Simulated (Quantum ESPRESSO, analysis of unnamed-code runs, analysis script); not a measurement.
**Where Nb_Sn puts its levels in SnO2 (P4_2/mnm) (Quantum ESPRESSO)**

At which Fermi levels does Nb_Sn in SnO2 (P4_2/mnm) change its charge? Model: a cell of 72 host atoms with 1 Sn taken out and 1 Nb put in.

Calculated with Quantum ESPRESSO 7.5; Quantum ESPRESSO plane-wave DFT, PBEsol, GBRV 1.5 PBEsol potentials.

### Step 1. The structure

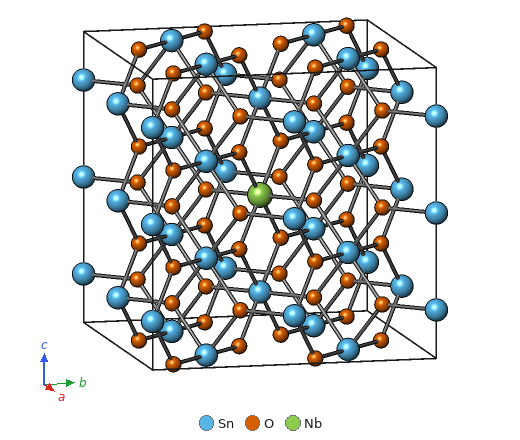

The starting structure, seen slightly off an axis (tin blue, oxygen orange, niobium green). Some periodic images of atoms are drawn too.

The cell holds 72 atoms: 23 Sn, 48 O and 1 Nb. Cell: a = 9.545 Å, b = 9.545 Å, c = 9.642 Å, α = 90.0°, β = 90.0°, γ = 90.0°. It derives from SnO2 (space group P4_2/mnm). Nearest the centre at fractional (0.500, 0.500, 0.667): Nb68 at 0.00 Å, O18 at 2.07 Å, O71 at 2.07 Å, O28 at 2.07 Å, O45 at 2.07 Å, O34 at 2.07 Å, O51 at 2.07 Å, Sn62 at 3.21 Å.

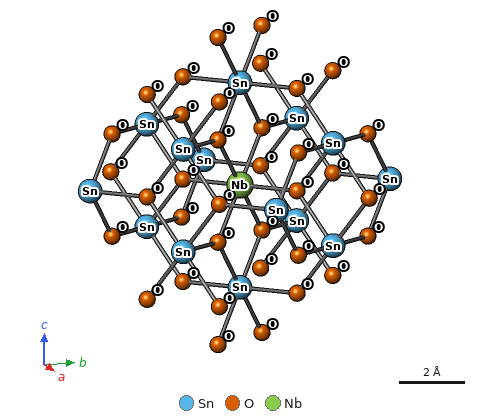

The atoms within 5 Å of the centre.

Structure file:

```
CELL_PARAMETERS angstrom
9.54511 0.00000 0.00000
0.00000 9.54511 0.00000
0.00000 0.00000 9.64163
ATOMIC_POSITIONS crystal
Sn 0.25000 0.25000 0.16667
Sn 0.00000 0.00000 0.00000
O 0.09685 0.40315 0.16667
O 0.40315 0.09685 0.16667
O 0.15315 0.15315 0.00000
O 0.34685 0.34685 0.00000
Sn 0.25000 0.25000 0.50000
Sn 0.00000 0.00000 0.33333
O 0.09685 0.40315 0.50000
O 0.40315 0.09685 0.50000
O 0.15315 0.15315 0.33333
O 0.34685 0.34685 0.33333
Sn 0.25000 0.25000 0.83333
Sn 0.00000 0.00000 0.66667
O 0.09685 0.40315 0.83333
O 0.40315 0.09685 0.83333
O 0.15315 0.15315 0.66667
O 0.34685 0.34685 0.66667
Sn 0.25000 0.75000 0.16667
Sn 0.00000 0.50000 0.00000
O 0.09685 0.90315 0.16667
O 0.40315 0.59685 0.16667
O 0.15315 0.65315 0.00000
O 0.34685 0.84685 0.00000
Sn 0.25000 0.75000 0.50000
Sn 0.00000 0.50000 0.33333
O 0.09685 0.90315 0.50000
O 0.40315 0.59685 0.50000
O 0.15315 0.65315 0.33333
O 0.34685 0.84685 0.33333
Sn 0.25000 0.75000 0.83333
Sn 0.00000 0.50000 0.66667
O 0.09685 0.90315 0.83333
O 0.40315 0.59685 0.83333
O 0.15315 0.65315 0.66667
O 0.34685 0.84685 0.66667
Sn 0.75000 0.25000 0.16667
Sn 0.50000 0.00000 0.00000
O 0.59685 0.40315 0.16667
O 0.90315 0.09685 0.16667
O 0.65315 0.15315 0.00000
O 0.84685 0.34685 0.00000
Sn 0.75000 0.25000 0.50000
Sn 0.50000 0.00000 0.33333
O 0.59685 0.40315 0.50000
O 0.90315 0.09685 0.50000
O 0.65315 0.15315 0.33333
O 0.84685 0.34685 0.33333
Sn 0.75000 0.25000 0.83333
Sn 0.50000 0.00000 0.66667
O 0.59685 0.40315 0.83333
O 0.90315 0.09685 0.83333
O 0.65315 0.15315 0.66667
O 0.84685 0.34685 0.66667
Sn 0.75000 0.75000 0.16667
Sn 0.50000 0.50000 0.00000
O 0.59685 0.90315 0.16667
O 0.90315 0.59685 0.16667
O 0.65315 0.65315 0.00000
O 0.84685 0.84685 0.00000
Sn 0.75000 0.75000 0.50000
Sn 0.50000 0.50000 0.33333
O 0.59685 0.90315 0.50000
O 0.90315 0.59685 0.50000
O 0.65315 0.65315 0.33333
O 0.84685 0.84685 0.33333
Sn 0.75000 0.75000 0.83333
Nb 0.50000 0.50000 0.66667
O 0.59685 0.90315 0.83333
O 0.90315 0.59685 0.83333
O 0.65315 0.65315 0.66667
O 0.84685 0.84685 0.66667
```

Known beforehand: the electronic dielectric constant, (4.58, 4.58, 4.84) along x, y and z, and the static one, (13.34, 13.34, 10.15) along x, y and z, from a response run on this crystal (DFPT, PBEsol, ph.x of Quantum ESPRESSO) at that run's own cell.

The cell's shortest repeat is 9.5 Å.

### Step 2. Quantum ESPRESSO: the charge states

Each charge needs its own total energy at its own relaxed structure. These runs start from structures relaxed at a lower cutoff in the same cell. A uniform background keeps charged cells neutral.

Method: Quantum ESPRESSO plane-wave DFT, PBEsol, GBRV 1.5 PBEsol potentials. One state in full; the table below says how the others differ.

File pw.in:

```
&CONTROL
  calculation = 'relax'
  prefix = 'pwscf'
  outdir = './tmp'
  pseudo_dir = './pseudo'
  tprnfor = .true.
  disk_io = 'low'
  nstep = 70
  forc_conv_thr = 0.00097
  etot_conv_thr = 0.0001
/
&SYSTEM
  ibrav = 0
  nat = 72
  ntyp = 3
  ecutwfc = 40
  ecutrho = 324
  nbnd = 315
  occupations = 'fixed'
  tot_charge = 1
  nosym = .true.
/
&ELECTRONS
  conv_thr = 7d-08
  electron_maxstep = 100
  mixing_beta = 0.5
/
&IONS
  ion_dynamics = 'bfgs'
/
ATOMIC_SPECIES
Sn   118.7100 sn_pbesol_v1.4.uspp.F.UPF
O     15.9990 o_pbesol_v1.2.uspp.F.UPF
Nb    92.9064 nb_pbesol_v1.uspp.F.UPF
CELL_PARAMETERS angstrom
   9.5451098352    0.0000000000    0.0000000000
   0.0000000000    9.5451098352    0.0000000000
   0.0000000000    0.0000000000    9.6416253861
ATOMIC_POSITIONS crystal
Sn     0.2506229698    0.2506127331    0.1665058908
Sn     0.0000292648   -0.0003171109    0.0002973587
[... 15 atom lines left out ...]
O      0.3500851331    0.3512864031    0.6664049387
[... 9 atom lines left out ...]
O      0.4051617456    0.5948358506    0.5079290444
[... 5 atom lines left out ...]
O      0.4049690095    0.5947483373    0.8250122296
O      0.1533090120    0.6529370841    0.6665443511
O      0.3467824956    0.8468748774    0.6664894987
[... 8 atom lines left out ...]
O      0.5947527794    0.4049197643    0.5082140450
[... 5 atom lines left out ...]
O      0.5944929255    0.4045518499    0.8245271513
[... 2 atom lines left out ...]
O      0.8469994164    0.3466573672    0.6666593217
[... 1 atom line left out ...]
Sn     0.5000894940    0.4995458746    0.0002785378
[... 5 atom lines left out ...]
Sn     0.5000829765    0.4994669355    0.3323755146
[... 5 atom lines left out ...]
Nb     0.4993529829    0.5001012738    0.6663468536
[... 2 atom lines left out ...]
O      0.6489524116    0.6488181601    0.6665947428
O      0.8461680376    0.8461164701    0.6665295629
K_POINTS crystal
1
0.25 0.25 0.25 1.0
```

File pp_potential.in:

```
&INPUTPP
  prefix = 'pwscf'
  outdir = './tmp'
  filplot = 'potential.dat'
  plot_num = 11
/
&PLOT
  nfile = 1
  filepp(1) = 'potential.dat'
  iflag = 3
  output_format = 6
  fileout = 'potential.cube'
/
```

Launch:

```sh
> OMP_NUM_THREADS=1 mpirun -n 4 pw.x -in pw.in > pw.out
> OMP_NUM_THREADS=1 mpirun -n 4 pp.x -in pp_potential.in > pp_potential.out
```

Log:

```text
[shortened: banners, details of potentials and solvers, and blank lines are left out]
     one sub-group per band group will be used
     scalapack distributed-memory algorithm (size of sub-group:  2*  2 procs)
     bravais-lattice index     =            0
     lattice parameter (alat)  =      18.0376  a.u.
     unit-cell volume          =    5928.0071 (a.u.)^3
     number of atoms/cell      =           72
     number of atomic types    =            3
     number of electrons       =       622.00
     number of Kohn-Sham states=          315
     kinetic-energy cutoff     =      40.0000  Ry
     charge density cutoff     =     324.0000  Ry
     scf convergence threshold =      7.0E-08
     mixing beta               =       0.5000
     number of iterations used =            8  plain     mixing
     energy convergence thresh.=      1.0E-04
     force convergence thresh. =      9.7E-04
     Exchange-correlation= SLA  PW   PSX  PSC
                           (   1   4  10   8   0   0   0)
     nstep                     =           70
     crystal axes: (cart. coord. in units of alat)
               a(1) = (   1.000000   0.000000   0.000000 )
               a(2) = (   0.000000   1.000000   0.000000 )
               a(3) = (   0.000000   0.000000   1.010112 )
     PseudoPot. # 1 for Sn read from file:
     sn_pbesol_v1.4.uspp.F.UPF
     Pseudo is Ultrasoft + core correction, Zval = 14.0
[...]
PseudoPot. # 2 for O  read from file:
     o_pbesol_v1.2.uspp.F.UPF
     Pseudo is Ultrasoft + core correction, Zval =  6.0
[...]
PseudoPot. # 3 for Nb read from file:
     nb_pbesol_v1.uspp.F.UPF
     Pseudo is Ultrasoft + core correction, Zval = 13.0
[...]
Forces acting on atoms (cartesian axes, Ry/au):
     atom    1 type  1   force =    -0.00013566   -0.00027598    0.00019910
[...]
Total force =     0.006535     Total SCF correction =     0.000394
[...]
number of scf cycles    =   1
     number of bfgs steps    =   0
     energy             new  =   -5322.8573772303 Ry
     new trust radius        =       0.0019694377 bohr
[...]
ATOMIC_POSITIONS (crystal)
Sn               0.2506154490        0.2505974331        0.1665168184
[...]
Self-consistent Calculation
     iteration #  1     ecut=    40.00 Ry     beta= 0.50
     total energy              =   -5322.85741066 Ry
     estimated scf accuracy    <       0.00000674 Ry
     iteration #  2     ecut=    40.00 Ry     beta= 0.50
[...]
total energy              =   -5322.85741203 Ry
     estimated scf accuracy    <       0.00000028 Ry
     iteration #  4     ecut=    40.00 Ry     beta= 0.50
[...]
k = 0.2500 0.2500 0.2475 ( 25318 PWs)   bands (ev):
   -46.1893 -22.4814 -22.3646 -22.2536 -11.8337 -11.7815 -11.7626 -11.7571
[...]
highest occupied, lowest unoccupied level (ev):     8.9415   11.2319
!    total energy              =   -5322.85741208 Ry
     estimated scf accuracy    <       0.00000005 Ry
[...]
convergence has been achieved in   4 iterations
     Forces acting on atoms (cartesian axes, Ry/au):
     atom    1 type  1   force =    -0.00014039   -0.00024254    0.00008761
[...]
Total force =     0.004272     Total SCF correction =     0.000773
[...]
bfgs converged in   2 scf cycles and   1 bfgs steps
[...]
End of BFGS Geometry Optimization
     Final energy             =   -5322.8574120848 Ry
[...]
ATOMIC_POSITIONS (crystal)
Sn               0.2506154490        0.2505974331        0.1665168184
[...]
JOB DONE.
```

The job ended after 7.3 min (4 MPI ranks of Arm Neoverse V1, shared host; peak memory 3.2 GiB).

The runs, on 4 MPI ranks of Arm Neoverse V1, shared host:

| charge | moment held (μB) | k-points | occupations | outcome | force calls | largest force component (eV/Å) | time |
| --- | --- | --- | --- | --- | --- | --- | --- |
| +1 | no spin | one point at (¼, ¼, ¼) | fixed | converged | 2 | 0.024 | 7.3 min |
| 0 | 1 | one point at (¼, ¼, ¼) | fixed | converged | 2 | 0.017 | 17 min |

### Step 3. Corrections and levels

A charged cell interacts with its periodic copies and the background. The energy of a point charge, screened by the host's static dielectric constant, removes the leading part. The potential at far atoms (Gaussian weight of 0.7 Å), less the host's and less the model's, gives a shift, which enters times the charge.

The host is the defect-free supercell at the same k-points; band edges come from the unit cell, dense mesh. Chemical potentials: Nb (bcc), O (O2 molecule) and Sn (alpha-Sn (diamond)), in the same program.

Quantum ESPRESSO, by state, in eV:

| charge | moment (μB) | energy over the host, electrons at the valence top | point-charge term | shift at far sites | its spread | correction |
| --- | --- | --- | --- | --- | --- | --- |
| +1 | 0 | 552.885 | 0.174 | 0.003 | 0.036 | 0.177 |
| 0 | 1 | 555.018 | 0.000 | 0.085 | 0.041 | 0.000 |

Potentials at atomic sites for charge +1, some of the atoms:

| atom | distance from the model charge, at the starting site (Å) | potential less the host's (eV) | point-charge model (eV) |
| --- | --- | --- | --- |
| O51 | 1.990 | -0.558 | -0.233 |
| O18 | 2.016 | -0.397 | -0.279 |
| O54 | 3.621 | 0.044 | -0.037 |
| Sn7 | 3.752 | 0.029 | -0.008 |
| O59 | 3.792 | -0.004 | 0.019 |
| O63 | 4.256 | 0.074 | 0.008 |
| O10 | 4.259 | 0.077 | 0.008 |
| Sn32 | 4.772 | 0.096 | -0.009 |
| O29 | 4.821 | 0.084 | 0.057 |
| O39 | 4.993 | -0.023 | 0.053 |
| O27 | 5.681 | -0.004 | 0.057 |
| Sn20 | 5.752 | 0.108 | 0.062 |
| Sn19 | 5.883 | 0.095 | 0.079 |
| O3 | 6.235 | 0.107 | 0.081 |
| Sn8 | 7.475 | 0.095 | 0.090 |

Levels between the charges obtained, the lowest state of each, in eV from the valence top:

| level | corrected | uncorrected |
| --- | --- | --- |
| (+1/0) | 1.957 | 2.133 |

Limit set by the element alone; other compounds of these elements are not counted. Chemical potentials from the elements' reference states: O 0.00 eV, Sn -5.26 eV, Nb 0.00 eV. Formation energies (O-rich), with the Fermi level at the valence top and at the conduction bottom (gap 0.90 eV):

| charge | at valence top (eV) | at conduction bottom (eV) | correction included (eV) |
| --- | --- | --- | --- |
| +1 | -9.76 | -8.85 | 0.18 |
| 0 | -7.80 | -7.80 | 0.00 |

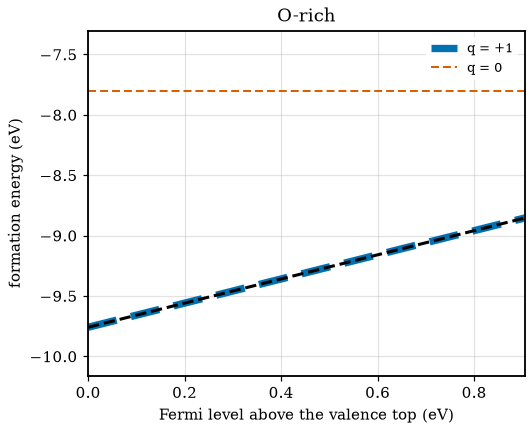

Formation energy against Fermi level; the thick line follows the lowest charge state.

Limit set by the element alone; other compounds of these elements are not counted. Chemical potentials from the elements' reference states: Sn 0.00 eV, O -2.63 eV, Nb 0.00 eV. Formation energies (Sn-rich), with the Fermi level at the valence top and at the conduction bottom (gap 0.90 eV):

| charge | at valence top (eV) | at conduction bottom (eV) | correction included (eV) |
| --- | --- | --- | --- |
| +1 | -4.49 | -3.59 | 0.18 |
| 0 | -2.54 | -2.54 | 0.00 |

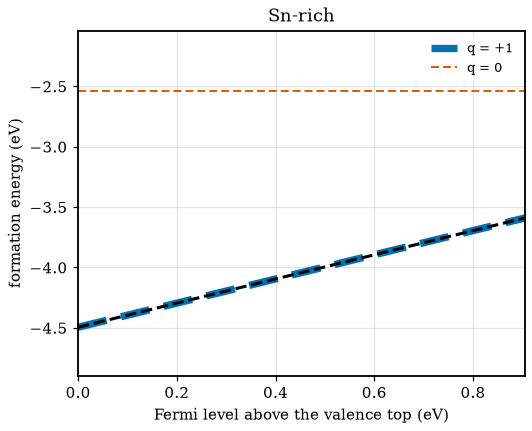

Formation energy against Fermi level; the thick line follows the lowest charge state.

### Step 4. What came out

| Quantity | Value |
| --- | --- |
| gap of the host | 0.90 eV |
| formation energy at charge plus 1, Fermi level at the valence top, the exchanged atoms from their elements | -4.49 eV |

With Quantum ESPRESSO, Nb_Sn has no stable level inside the gap between charges 0 and +1 (the lowest state changes at (+1/0) 1.96 eV), in a gap of 0.90 eV. The largest correction, 0.177 eV at charge +1, is 0.174 eV from the point charge and 0.003 eV from the shift. Of the steps between neighbouring charges, (+1/0) (1.96 eV) lies outside the gap. Where such a step puts a carrier into a host band, it costs more at these k-points than at the band edge (no band-filling term is applied), and its value means little; where the carrier stays bound, the too small gap or a large relaxation puts the step outside. At charge 0 the farther half of the atoms holds 51 % of the site moments, so the unpaired carrier is spread over the cell. At charge 0 the highest filled level, taken at these k-points, reaches the height of the host's conduction bottom or passes it, so a bound state there is at best a resonance with the band. Under O-rich conditions the lowest formation energy of the charges run is negative for Fermi levels from 0.00 to 0.90 eV. Under Sn-rich conditions the lowest formation energy of the charges run is negative for Fermi levels from 0.00 to 0.90 eV. The foreign element is taken from its own standard phase; compounds that it forms with the host's elements would lower its chemical potential, for oxides and fluorides by several eV, and raise these energies as much, so the negative values may come from the reference alone. Where the chemical potentials rest on the O2 molecule, as in the limit rich in that element, it is taken at 0 K, with no correction of the binding and no zero-point energy. Keep in mind: one k-point off the zone centre stands for the whole zone; PBEsol makes the gap too small and tends to spread out bound carriers; spin–orbit coupling, which can matter with heavy atoms, is left out.

[Logs are printed without paths, hosts, clocks, repeated set-up lines and the standing remarks that a program may print on its own settings, such as how far it seeks lower states.]

[Hosts, paths, dates, database ids (printed as entryN), source tags and the programs' standing remarks are cut or masked in the printed files.]

[Where a table of states has a column of steps, it counts the stored structures, which are thinned; the runs took as many ionic steps or more.]

[For some hosts the program warned that the k-mesh of the response run may be too coarse for force constants and the static dielectric constant; such warnings are not shown here.]
